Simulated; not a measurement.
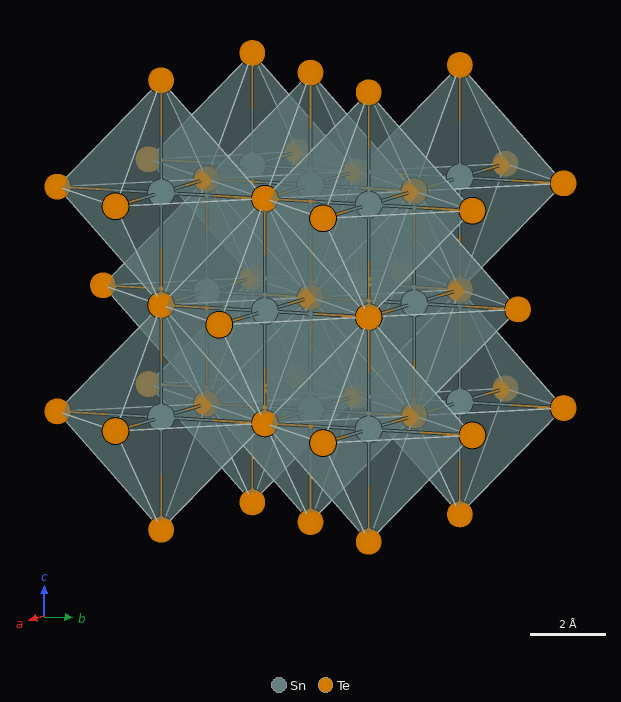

Figure 1. The structure as given in the input (polyhedral view of the cell 4 times as large as that of the calculation, set on its symmetry axes, seen slightly off an axis; polyhedra are completed across the faces of the cell). An atom can appear more than once, as a periodic image.

# Elastic-constant calculation of SnTe (part 1 of 2)

The run: elastic-constant calculation of SnTe (Fm-3m, 2 atoms in the cell). Method and program: DFT, r2SCAN, PAW with the program's default frozen-core files, scalar-relativistic; elastic constants from stresses of strained cells, no spin polarisation.

The structure derives from an entry of the Crystallography Open Database. It belongs to a series of runs on one base structure; here: under 7 GPa.

### The input
```yaml
crystal:
  lattice:
    - [0.0, 3.05794041551, 3.05794041551]
    - [3.05794041551, 0.0, 3.05794041551]
    - [3.05794041551, 3.05794041551, 0.0]
  atoms:
    - { symbol: Sn, position: [0.0, 0.0, 0.0] }
    - { symbol: Te, position: [0.5, 0.5, 0.5] }
kpoints:
  mp_grid: { grid: [14, 14, 14] }
scf:
  occupations: { method: fermi_dirac, width: 0.08 }
hamiltonian:
  xc: r2scan
  pseudopotentials: { kind: paw }
elastic:
  mode: relaxed_ion
  stencil: two_point
  amplitude: 0.005
```

Hardware: 1 thread of Intel Xeon (Sapphire Rapids), 64 GiB of memory available, shared host.

Run as:
```bash
dft run input.yaml --threads 1 --pin off --max-ram 3072MiB --backend cpu --events-out ev --progress --plain --runs-dir out
```

### Output
```
Engine: dft, x86_64-unknown-linux-gnu
Pseudopotentials: kind: paw
Pseudopotential: Sn, paw, valence charge 14, recommended cutoff 500 eV (meta_gga), Sn.paw
Pseudopotential: Te, paw, valence charge 16, recommended cutoff 500 eV (meta_gga), Te.paw
Functional definition: r2SCAN
  parameter k0 = 0.174
  parameter k1 = 0.065
  parameter a1 = 4.9479
  exchange = r2scan_x(k0 = k0, k1 = k1, a1 = a1)
  correlation = r2scan_c
Crystal: 2 atoms, lattice volume = 57.190 Å³
Basis set: ecut = 500 eV, 1459 PW (Γ), exchange–correlation on 128×128×128 points (64 copies of the dense FFT grid, shifted against one another)
Bands: 19, of which v1, the nominal top of the filled ones, is band 15 counted from 1 (14 counted from 0)
Symmetry: 48 space group operations
Space group: Fm-3m (ITA 225), of the structure as read, at distance tolerance 3.9e-5 Å
k-points: 104 of 2744
Non-local potential: Sn, projectors of the file, l = 0: 2, l = 1: 2, l = 2: 2, l = 3: 2
Non-local potential: Te, projectors of the file, l = 0: 2, l = 1: 2, l = 2: 2, l = 3: 2
PAW form: soft (Blöchl's): semilocal exchange-correlation on the pseudo side does not see the compensation charge
PAW frozen core: Sn, regenerated for the run's functional (the file was generated under x = pbe(κ = 0.804, μ = 0.2195149727645171), c = pbe(β = 0.06672455060314922))
PAW frozen core: Te, regenerated for the run's functional (the file was generated under x = pbe(κ = 0.804, μ = 0.2195149727645171), c = pbe(β = 0.06672455060314922))
PAW one-centre angular grid: Sn, 590 points (default); XC on 249 of its mesh's 2787 points in the sphere
PAW one-centre angular grid: Te, 590 points (default); XC on 160 Gauss nodes
Initial density: superposition of atomic densities (neutral atoms: chi_scale 0, normalization atom), corrected by the library's trained network
Initial wavefunctions: pseudopotential atomic-orbital guess
Functional: x = r2scan, c = r2scan; τ floored in thin density (d = 2e-4 eV/Å³)
SCF iter   1: F=—  HF=-13033.823673 eV  |F-HF|=—  |Δ(HF+E_count)|=         —  Δρ=3.52e-3  dr2=4.39e-3  dr2_τ=9.58e-4  ethr=1.77e-3  ⟨swp⟩=5.9  Hψ=10225  notcnv=0
preconditioner: auto → Kerker (q_TF=auto, 2.450 Å⁻¹)  [metal: Δε(μ)=0.175 eV  Ē_g=9.648 eV  σ=0.080 eV  W_gap=0.48  n_scr=14 (ndim 8)  ℏωp=15.5 eV  f_vac=0.003  D(μ)=0.12/eV (n_scr^D=0)]
SCF iter   2: F=—  HF=-13033.843674 eV  |F-HF|=—  |Δ(HF+E_count)|=   2.00e-2  Δρ=2.09e-3  dr2=2.70e-3  dr2_τ=2.46e-5  ethr=1.46e-5  ⟨swp⟩=2.0  Hψ=4264  notcnv=0
preconditioner: auto → none  [insulator: Δε(μ)=0.187 eV  Ē_g=9.635 eV  σ=0.080 eV  W_gap=0.52  n_scr=14 (ndim 8)  ℏωp=15.5 eV  f_vac=0.003  D(μ)=0.11/eV (n_scr^D=0)  ε∞_Penn≈3.6]
SCF iter   3: F=—  HF=-13033.844266 eV  |F-HF|=—  |Δ(HF+E_count)|=   5.93e-4  Δρ=8.51e-4  dr2=7.75e-4  dr2_τ=1.26e-5  ethr=9.01e-6  ⟨swp⟩=2.0  Hψ=2496  notcnv=0
SCF iter   4: F=—  HF=-13033.844010 eV  |F-HF|=—  |Δ(HF+E_count)|=   2.56e-4  Δρ=1.94e-4  dr2=1.01e-5  dr2_τ=6.21e-7  ethr=2.58e-6  ⟨swp⟩=3.0  Hψ=3547  notcnv=0
SCF iter   5: F=—  HF=-13033.844011 eV  |F-HF|=—  |Δ(HF+E_count)|=   1.02e-6  Δρ=4.71e-5  dr2=1.35e-6  dr2_τ=1.79e-8  ethr=3.35e-8  ⟨swp⟩=2.0  Hψ=3568  notcnv=0
SCF iter   6: F=—  HF=-13033.844010 eV  |F-HF|=—  |Δ(HF+E_count)|=   1.66e-6  Δρ=9.59e-6  dr2=6.96e-8  dr2_τ=6.47e-10  ethr=4.51e-9  ⟨swp⟩=2.0  Hψ=2450  notcnv=0
SCF iter   7: F=—  HF=-13033.844010 eV  |F-HF|=—  |Δ(HF+E_count)|=   2.82e-8  Δρ=2.27e-6  dr2=2.06e-9  dr2_τ=5.30e-11  ethr=2.32e-10  ⟨swp⟩=2.2  Hψ=2649  notcnv=0
SCF iter   8: F=—  HF=-13033.844010 eV  |F-HF|=—  |Δ(HF+E_count)|=   1.03e-9  Δρ=4.25e-7  dr2=1.62e-10  dr2_τ=9.19e-13  ethr=6.87e-12  ⟨swp⟩=2.0  Hψ=3025  notcnv=0
SCF iter   9: F=—  HF=-13033.844010 eV  |F-HF|=—  |Δ(HF+E_count)|=  9.09e-12  Δρ=6.56e-8  dr2=2.68e-12  dr2_τ=4.09e-14  ethr=5.39e-13 (applied; sched 1.00e-12)  ⟨swp⟩=2.1  Hψ=2658  notcnv=0
SCF iter  10: F=-13033.844010 eV  HF=-13033.844010 eV  |F-HF|=1.82e-12  |Δ(HF+E_count)|=  1.82e-12  Δρ=1.14e-8  dr2=4.51e-14  dr2_τ=1.04e-15  ethr=1.00e-12  ⟨swp⟩=3.8  Hψ=8700  notcnv=0
SCF 1 converged in 10 iterations: F = -13033.844010 eV  dr2 = 4.51e-14
  greatest PAW one-centre occupation: 0.997 electrons in one spin orbital (limit 2), on the Te atom at site 1 (counted from 0), in its partial waves of l = 2
Initial density: handed on by an earlier stage of this run
Initial wavefunctions: those handed on with the density
iter 1 solved again at ethr=1.00e-12 eV; its pass at ethr=3.10e-3 eV (dr2=5.59e-14 eV) is discarded
SCF iter   1: F=—  HF=-13033.844010 eV  |F-HF|=—  |Δ(HF+E_count)|=         —  Δρ=1.14e-8  dr2=4.51e-14  dr2_τ=1.05e-15  ethr=1.00e-12  ⟨swp⟩=2.4  Hψ=10593  notcnv=0
preconditioner: auto → none  [insulator: Δε(μ)=0.189 eV  Ē_g=9.627 eV  σ=0.080 eV  W_gap=0.53  n_scr=14 (ndim 8)  ℏωp=15.5 eV  f_vac=0.005  D(μ)=0.11/eV (n_scr^D=0)  ε∞_Penn≈3.6]
SCF iter   2: F=-13033.844010 eV  HF=-13033.844010 eV  |F-HF|=5.46e-12  |Δ(HF+E_count)|=  1.82e-12  Δρ=2.81e-9  dr2=2.04e-15  dr2_τ=1.42e-16  ethr=1.00e-12  ⟨swp⟩=4.9  Hψ=7462  notcnv=0
SCF 2 converged in 2 iterations: F = -13033.844010 eV  dr2 = 2.04e-15
Crystal: 2 atoms, lattice volume = 56.904 Å³
Symmetry: 16 space group operations
k-points: 244 of 2744
iter 1 solved again at ethr=3.00e-7 eV; its pass at ethr=3.10e-3 eV (dr2=9.01e-5 eV) is discarded
SCF iter   1: F=—  HF=-13033.830124 eV  |F-HF|=—  |Δ(HF+E_count)|=         —  Δρ=2.85e-4  dr2=8.17e-5  dr2_τ=1.96e-4  ethr=3.00e-7  ⟨swp⟩=3.0  Hψ=28395  notcnv=0
preconditioner: auto → Kerker (q_TF=auto, 2.452 Å⁻¹)  [metal: Δε(μ)=0.172 eV  Ē_g=9.656 eV  σ=0.080 eV  W_gap=0.49  n_scr=14 (ndim 8)  ℏωp=15.6 eV  f_vac=0.005  D(μ)=0.13/eV (n_scr^D=0)]
SCF iter   2: F=—  HF=-13033.830644 eV  |F-HF|=—  |Δ(HF+E_count)|=   5.19e-4  Δρ=1.44e-4  dr2=1.73e-5  dr2_τ=2.36e-7  ethr=2.72e-7  ⟨swp⟩=2.0  Hψ=6964  notcnv=0
SCF iter   3: F=—  HF=-13033.830641 eV  |F-HF|=—  |Δ(HF+E_count)|=   2.43e-6  Δρ=6.37e-5  dr2=4.10e-6  dr2_τ=4.30e-8  ethr=5.76e-8  ⟨swp⟩=1.3  Hψ=4722  notcnv=0
SCF iter   4: F=—  HF=-13033.830643 eV  |F-HF|=—  |Δ(HF+E_count)|=   1.27e-6  Δρ=1.74e-5  dr2=2.17e-7  dr2_τ=2.00e-9  ethr=1.37e-8  ⟨swp⟩=2.0  Hψ=5713  notcnv=0
SCF iter   5: F=—  HF=-13033.830642 eV  |F-HF|=—  |Δ(HF+E_count)|=   7.98e-7  Δρ=6.69e-6  dr2=3.24e-8  dr2_τ=2.12e-10  ethr=7.22e-10  ⟨swp⟩=2.1  Hψ=6460  notcnv=0
SCF iter   6: F=—  HF=-13033.830642 eV  |F-HF|=—  |Δ(HF+E_count)|=   7.81e-9  Δρ=1.80e-6  dr2=2.54e-9  dr2_τ=3.55e-11  ethr=1.08e-10  ⟨swp⟩=2.4  Hψ=7224  notcnv=0
SCF iter   7: F=—  HF=-13033.830642 eV  |F-HF|=—  |Δ(HF+E_count)|=  9.33e-10  Δρ=7.07e-7  dr2=4.84e-10  dr2_τ=3.35e-12  ethr=8.45e-12  ⟨swp⟩=2.0  Hψ=5746  notcnv=0
SCF iter   8: F=—  HF=-13033.830642 eV  |F-HF|=—  |Δ(HF+E_count)|=  1.20e-10  Δρ=2.76e-7  dr2=6.71e-11  dr2_τ=5.22e-13  ethr=1.61e-12  ⟨swp⟩=2.0  Hψ=5696  notcnv=0
SCF iter   9: F=—  HF=-13033.830642 eV  |F-HF|=—  |Δ(HF+E_count)|=  1.82e-11  Δρ=9.82e-8  dr2=7.70e-12  dr2_τ=7.32e-14  ethr=2.24e-13 (applied; sched 1.00e-12)  ⟨swp⟩=2.0  Hψ=5703  notcnv=0
SCF iter  10: F=-13033.830642 eV  HF=-13033.830642 eV  |F-HF|=5.46e-12  |Δ(HF+E_count)|=  1.82e-12  Δρ=1.02e-8  dr2=4.60e-14  dr2_τ=9.81e-16  ethr=1.00e-12  ⟨swp⟩=4.1  Hψ=21027  notcnv=0
SCF 3 converged in 10 iterations: F = -13033.830642 eV  dr2 = 4.60e-14
Crystal: 2 atoms, lattice volume = 57.476 Å³
iter 1 solved again at ethr=1.22e-10 eV; its pass at ethr=3.10e-3 eV (dr2=3.67e-8 eV) is discarded
SCF iter   1: F=—  HF=-13033.855585 eV  |F-HF|=—  |Δ(HF+E_count)|=         —  Δρ=9.63e-6  dr2=3.30e-8  dr2_τ=4.12e-8  ethr=1.22e-10  ⟨swp⟩=3.0  Hψ=27628  notcnv=0
preconditioner: auto → none  [insulator: Δε(μ)=0.183 eV  Ē_g=9.601 eV  σ=0.080 eV  W_gap=0.51  n_scr=14 (ndim 8)  ℏωp=15.5 eV  f_vac=0.005  D(μ)=0.11/eV (n_scr^D=0)  ε∞_Penn≈3.6]
SCF iter   2: F=—  HF=-13033.855585 eV  |F-HF|=—  |Δ(HF+E_count)|=   3.78e-7  Δρ=4.56e-6  dr2=5.77e-9  dr2_τ=1.35e-9  ethr=1.10e-10  ⟨swp⟩=2.0  Hψ=7040  notcnv=0
SCF iter   3: F=—  HF=-13033.855585 eV  |F-HF|=—  |Δ(HF+E_count)|=   2.99e-8  Δρ=2.51e-6  dr2=1.17e-9  dr2_τ=3.16e-10  ethr=1.92e-11  ⟨swp⟩=2.4  Hψ=6831  notcnv=0
SCF iter   4: F=—  HF=-13033.855585 eV  |F-HF|=—  |Δ(HF+E_count)|=   9.90e-9  Δρ=9.86e-7  dr2=1.89e-10  dr2_τ=5.60e-11  ethr=3.91e-12  ⟨swp⟩=2.0  Hψ=5625  notcnv=0
SCF iter   5: F=—  HF=-13033.855585 eV  |F-HF|=—  |Δ(HF+E_count)|=   1.96e-9  Δρ=2.78e-7  dr2=3.38e-11  dr2_τ=2.31e-12  ethr=6.29e-13 (applied; sched 1.00e-12)  ⟨swp⟩=2.0  Hψ=7078  notcnv=0
SCF iter   6: F=—  HF=-13033.855585 eV  |F-HF|=—  |Δ(HF+E_count)|=  7.64e-11  Δρ=1.41e-7  dr2=1.49e-11  dr2_τ=1.20e-13  ethr=1.13e-13 (applied; sched 1.00e-12)  ⟨swp⟩=2.0  Hψ=5582  notcnv=0
SCF iter   7: F=—  HF=-13033.855585 eV  |F-HF|=—  |Δ(HF+E_count)|=    0.00e0  Δρ=1.86e-8  dr2=1.69e-13  dr2_τ=3.19e-15  ethr=4.96e-14 (applied; sched 1.00e-12)  ⟨swp⟩=2.0  Hψ=6006  notcnv=0
SCF iter   8: F=-13033.855585 eV  HF=-13033.855585 eV  |F-HF|=0.00e0  |Δ(HF+E_count)|=  3.64e-12  Δρ=6.18e-9  dr2=3.05e-14  dr2_τ=4.15e-16  ethr=1.00e-12  ⟨swp⟩=5.0  Hψ=16393  notcnv=0
SCF 4 converged in 8 iterations: F = -13033.855585 eV  dr2 = 3.05e-14
Crystal: 2 atoms, lattice volume = 57.189 Å³
Symmetry: 8 space group operations
k-points: 428 of 2744
iter 1 solved again at ethr=4.96e-9 eV; its pass at ethr=3.10e-3 eV (dr2=1.49e-6 eV) is discarded
```

Cost: the r2SCAN elastic-constant run behind this (2 atoms in its input) took 2.3 min of wall time on one thread of Intel Xeon Platinum 8488C (Sapphire Rapids). The machine was shared with other jobs. The program was a development build.
